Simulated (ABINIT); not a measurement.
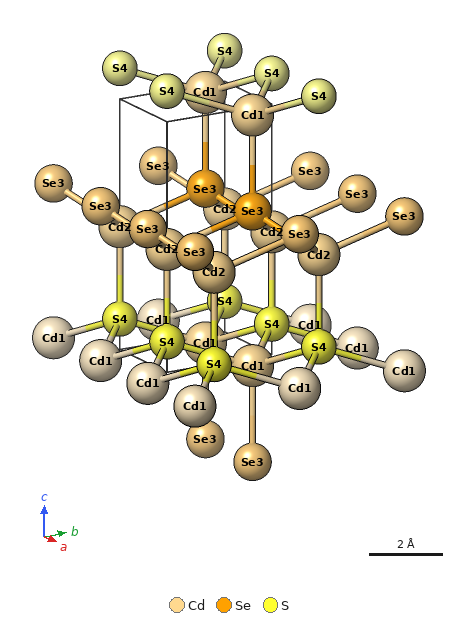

**Figure 1.** The structure (ball-and-stick view of the cell of the calculation, repeated 2 × 1 × 1, seen slightly off an axis; neighbours outside the cell are drawn fainter; atoms are numbered from 1 in the order of the input). Near neighbours in the crystal (not all of them lie inside the picture): Cd has 3 S at 2.60 Å and 1 Se at 2.69 Å; Cd has 1 S at 2.58 Å and 3 Se at 2.66 Å; Se has 4 Cd at 2.66 to 2.69 Å; S has 4 Cd at 2.58 to 2.60 Å.

## Dielectric calculation of Cd₂SeS (part 1 of 3)

The run: dielectric calculation of Cd₂SeS (P3m1, 4 atoms in the cell). Method and program: Kohn-Sham DFT of a periodic cell, PBE, SG15 NC PBE v1.2, no spin polarisation (ABINIT 10.8.3).

The structure derives from a Materials Project entry.

Input file:
```
# Datasets
ndtset 3

# Pseudopotentials
pp_dirpath "./"
pseudos "Cd_ONCV_PBE-1.2.upf, Se_ONCV_PBE-1.2.upf, S_ONCV_PBE-1.2.upf"

# Structure
acell 4.2976524075 4.2976524076 7.0078730001 Angstrom
rprim
     1.0000000000     0.0000000000     0.0000000000
    -0.5000000000     0.8660254038     0.0000000000
     0.0000000000     0.0000000000     1.0000000000
ntypat 3
znucl 48 34 16
natom 4
typat 1 1 2 3
xred
            1/3            2/3   0.0096440000
            0.0            0.0   0.4902270000
            1/3            2/3   0.6257460000
            0.0            0.0   0.1223820000

# Plane-wave basis
ecut 816.341587 eV

# k points
ngkpt 4 4 2
nshiftk 1
shiftk 0.0 0.0 0.5

# Exchange and correlation
ixc 11

# Bands and occupations
nband 26
occopt 1

# SCF cycle
nstep 80
diemac 6.0

# Output
prteig 0
prtebands 0
prtwf 0
prtden 0
prtpot 0

# Dataset 1: ground state
kptopt1 1
tolvrs1 1.0e-15
prtwf1 1

# Dataset 2: derivatives of the wave functions by k
iscf2 -3
rfelfd2 2
rfdir2 1 1 1
getwfk2 1
kptopt2 2
nqpt2 1
qpt2 0.0 0.0 0.0
tolwfr2 1.0e-18
prtwf2 1

# Dataset 3: response at q = 0 to electric field
rfelfd3 3
rfdir3 1 1 1
getwfk3 1
getddk3 2
kptopt3 2
nqpt3 1
qpt3 0.0 0.0 0.0
tolvrs3 1.0e-8
```

File mrgddb.in:
```
merged_DDB
Cd2SeS
2
runo_DS1_DDB
runo_DS3_DDB
```

File anaddb.abi:
```
ddb_filepath "merged_DDB"
output_file "anaddb.abo"
outdata_prefix "ana"
asr 2
chneut 1
dipdip 1
dieflag 2
enunit 0
```

Run on 1 thread of Arm Neoverse V1, 24 GiB of memory available, shared host.

Command:
```bash
abinit run.abi > log 2>&1
mrgddb < mrgddb.in > mrgddb.log 2>&1
anaddb anaddb.abi > anaddb.log 2>&1
```

Log:
```
.Version 10.8.3 of ABINIT
 DATASET    1 : space group P3 m 1 (#156); Bravais hP (primitive hexag.)
================================================================================
 Values of the parameters that define the memory need for DATASET  1.
     intxc =       0    ionmov =       0      iscf =       7    lmnmax =       6
     lnmax =       6     mgfft =      72  mpssoang =       3    mqgrid =    3266
     natom =       4  nloc_mem =       1    nspden =       1   nspinor =       1
    nsppol =       1      nsym =       6    n1xccc =       0    ntypat =       3
    occopt =       1   xclevel =       2
       mpw =        5958          nfft =      145800          nkpt =           5
================================================================================
================================================================================

 DATASET    2 : space group P3 m 1 (#156); Bravais hP (primitive hexag.)
================================================================================
 Values of the parameters that define the memory need for DATASET  2 (RF).
     intxc =       0      iscf =      -3    lmnmax =       6     lnmax =       6
     mgfft =      72  mpssoang =       3    mqgrid =    3266     natom =       4
  nloc_mem =       1    nspden =       1   nspinor =       1    nsppol =       1
      nsym =       6    n1xccc =       0    ntypat =       3    occopt =       1
   xclevel =       2
      nfft =      145800          nkpt =          16
================================================================================
================================================================================

 DATASET    3 : space group P3 m 1 (#156); Bravais hP (primitive hexag.)
================================================================================
 Values of the parameters that define the memory need for DATASET  3 (RF).
     intxc =       0      iscf =       7    lmnmax =       6     lnmax =       6
     mgfft =      72  mpssoang =       3    mqgrid =    3266     natom =       4
  nloc_mem =       1    nspden =       1   nspinor =       1    nsppol =       1
      nsym =       6    n1xccc =       0    ntypat =       3    occopt =       1
   xclevel =       2
      nfft =      145800          nkpt =          16
================================================================================
================================================================================

--------------------------------------------------------------------------------
------------- Echo of variables that govern the present computation ------------
--------------------------------------------------------------------------------
 -outvars: echo values of preprocessed input variables --------
            acell      8.1213860345E+00  8.1213860347E+00  1.3242960695E+01 Bohr
              amu      1.12411000E+02  7.89600000E+01  3.20660000E+01
           diemac      6.00000000E+00
             ecut      3.00000000E+01 Hartree
           getddk1          0
           getddk2          0
           getddk3          2
           getwfk1          0
           getwfk2          1
           getwfk3          1
             iscf1          7
             iscf2         -3
             iscf3          7
              ixc          11
           jdtset        1    2    3
           kptopt1          1
           kptopt2          2
           kptopt3          2
         kptrlatt        4    0    0      0    4    0      0    0    2
          kptrlen      2.64859214E+01
            natom           4
            nband1         26
            nband2         26
            nband3         26
           ndtset           3
            ngfft          45      45      72
             nkpt1          5
             nkpt2         16
             nkpt3         16
             nqpt1          0
             nqpt2          1
             nqpt3          1
            nstep          80
             nsym           6
           ntypat           3
        optdriver1          0
        optdriver2          1
        optdriver3          1
           prtden           0
        prtebands           0
           prteig           0
            prtwf1          1
            prtwf2          1
            prtwf3          0
           rfelfd1          0
           rfelfd2          2
           rfelfd3          3
            rprim      1.0000000000E+00  0.0000000000E+00  0.0000000000E+00
                      -5.0000000000E-01  8.6602540380E-01  0.0000000000E+00
                       0.0000000000E+00  0.0000000000E+00  1.0000000000E+00
           shiftk      0.00000000E+00  0.00000000E+00  5.00000000E-01
          spgroup         156
           tolvrs1     1.00000000E-15
           tolvrs2     0.00000000E+00
           tolvrs3     1.00000000E-08
           tolwfr1     0.00000000E+00
           tolwfr2     1.00000000E-18
           tolwfr3     0.00000000E+00
            typat      1  1  2  3
           xangst     -3.3333769408E-11  2.4812507745E+00  6.7583927213E-02
                       0.0000000000E+00  0.0000000000E+00  3.4354485572E+00
                      -3.3333769408E-11  2.4812507745E+00  4.3851484983E+00
                       0.0000000000E+00  0.0000000000E+00  8.5763751350E-01
            xcart     -6.2991694926E-11  4.6888844134E+00  1.2771511295E-01
                       0.0000000000E+00  0.0000000000E+00  6.4920568928E+00
                      -6.2991694926E-11  4.6888844134E+00  8.2867296833E+00
                       0.0000000000E+00  0.0000000000E+00  1.6207000158E+00
             xred      3.3333333333E-01  6.6666666667E-01  9.6440000000E-03
                       0.0000000000E+00  0.0000000000E+00  4.9022700000E-01
                       3.3333333333E-01  6.6666666667E-01  6.2574600000E-01
                       0.0000000000E+00  0.0000000000E+00  1.2238200000E-01
            znucl       48.00000   34.00000   16.00000

================================================================================

 chkinp: Checking input parameters for consistency, jdtset=   1.

 chkinp: Checking input parameters for consistency, jdtset=   2.

 chkinp: Checking input parameters for consistency, jdtset=   3.

================================================================================
== DATASET  1 ==================================================================

--- !DatasetInfo
iteration_state: {dtset: 1, }
dimensions: {natom: 4, nkpt: 5, mband: 26, nsppol: 1, nspinor: 1, nspden: 1, mpw: 5958, }
cutoff_energies: {ecut:  30.0, pawecutdg:  -1.0, }
electrons: {nelect:   5.20000000E+01, charge:   0.00000000E+00, occopt:   1.00000000E+00, tsmear:   1.00000000E-02, }
meta: {optdriver: 0, ionmov: 0, optcell: 0, iscf: 7, paral_kgb: 0, }
...

 Exchange-correlation functional for the present dataset will be:
  GGA: Perdew-Burke-Ernzerhof functional - ixc=11
  J.P.Perdew, K.Burke, M.Ernzerhof, PRL 77, 3865 (1996)

 Real(R)+Recip(G) space primitive vectors, cartesian coordinates (Bohr,Bohr^-1):
 R(1)=  8.1213860  0.0000000  0.0000000  G(1)=  0.1231317  0.0710901  0.0000000
 R(2)= -4.0606930  7.0333266  0.0000000  G(2)=  0.0000000  0.1421802  0.0000000
 R(3)=  0.0000000  0.0000000 13.2429607  G(3)=  0.0000000  0.0000000  0.0755118
 Unit cell volume ucvol=  7.5644269E+02 bohr^3
 Angles (23,13,12)=  9.00000000E+01  9.00000000E+01  1.20000000E+02 degrees

 getcut: wavevector=  0.0000  0.0000  0.0000  ngfft=  45  45  72
         ecut(hartree)=     30.000   => boxcut(ratio)=   2.19734

--- Pseudopotential description ------------------------------------------------
- pspini: atom type   1  psp file is ./Cd_ONCV_PBE-1.2.upf
  48.00000  20.00000  150105                  znucl, zion, pspdat
12 -101130 2 -1 602                           pspcod,pspxc,lmax,lloc,mmax
     nproj     2     2     2

- pspini: atom type   2  psp file is ./Se_ONCV_PBE-1.2.upf
  34.00000   6.00000  150415                  znucl, zion, pspdat
12 -101130 2 -1 602                           pspcod,pspxc,lmax,lloc,mmax
     nproj     2     2     2

- pspini: atom type   3  psp file is ./S_ONCV_PBE-1.2.upf
  16.00000   6.00000  150415                  znucl, zion, pspdat
12 -101130 1 -1 602                           pspcod,pspxc,lmax,lloc,mmax
     nproj     2     2     0

   5.20753084E+03                                ecore*ucvol(ha*bohr**3)
--------------------------------------------------------------------------------

================================================================================

--- !BeginCycle
iteration_state: {dtset: 1, }
solver: {iscf: 7, nstep: 80, nline: 4, wfoptalg: 0, }
tolerances: {tolvrs: 1.00E-15, }
...

     iter   Etot(hartree)      deltaE(h)  residm     vres2
 ETOT  1  -328.52866311186    -3.285E+02 1.372E-01 2.409E+03
 ETOT  2  -330.19344226677    -1.665E+00 2.078E-02 3.012E+03
 ETOT  3  -330.60537158878    -4.119E-01 3.628E-03 2.823E+02
 ETOT  4  -330.62510677254    -1.974E-02 2.127E-04 1.365E+02
 ETOT  5  -330.64150800470    -1.640E-02 1.418E-04 1.187E+01
 ETOT  6  -330.64299661524    -1.489E-03 1.166E-05 4.954E-01
 ETOT  7  -330.64305997012    -6.335E-05 6.427E-07 1.155E-02
 ETOT  8  -330.64306112626    -1.156E-06 1.463E-08 4.844E-04
 ETOT  9  -330.64306118252    -5.626E-08 9.471E-10 3.800E-05
 ETOT 10  -330.64306118419    -1.675E-09 7.431E-11 1.469E-06
 ETOT 11  -330.64306118429    -9.277E-11 9.844E-12 9.459E-08
 ETOT 12  -330.64306118430    -1.052E-11 2.298E-13 8.506E-09
 ETOT 13  -330.64306118430    -4.206E-12 2.695E-14 9.589E-10
 ETOT 14  -330.64306118430    -2.160E-12 1.002E-15 7.083E-11
 ETOT 15  -330.64306118431    -1.120E-11 2.542E-16 7.281E-12
 ETOT 16  -330.64306118429     2.274E-11 1.121E-17 8.003E-13
 ETOT 17  -330.64306118430    -1.342E-11 2.242E-18 2.994E-14
 ETOT 18  -330.64306118429     1.739E-11 1.022E-19 4.521E-15
 ETOT 19  -330.64306118429    -6.651E-12 1.859E-20 1.040E-15
 ETOT 20  -330.64306118429    -2.842E-13 1.165E-21 4.946E-17

 At SCF step   20       vres2   =  4.95E-17 < tolvrs=  1.00E-15 =>converged.

 Cartesian components of stress tensor (hartree/bohr^3)
  sigma(1 1)= -2.03069836E-07  sigma(3 2)=  0.00000000E+00
  sigma(2 2)= -2.03070587E-07  sigma(3 1)=  0.00000000E+00
  sigma(3 3)=  6.45113682E-06  sigma(2 1)=  1.22258208E-13
```

The ABINIT run behind this (4 atoms in its input) took 11 min on one thread of Arm Neoverse V1. The machine was shared, so the time is rough.
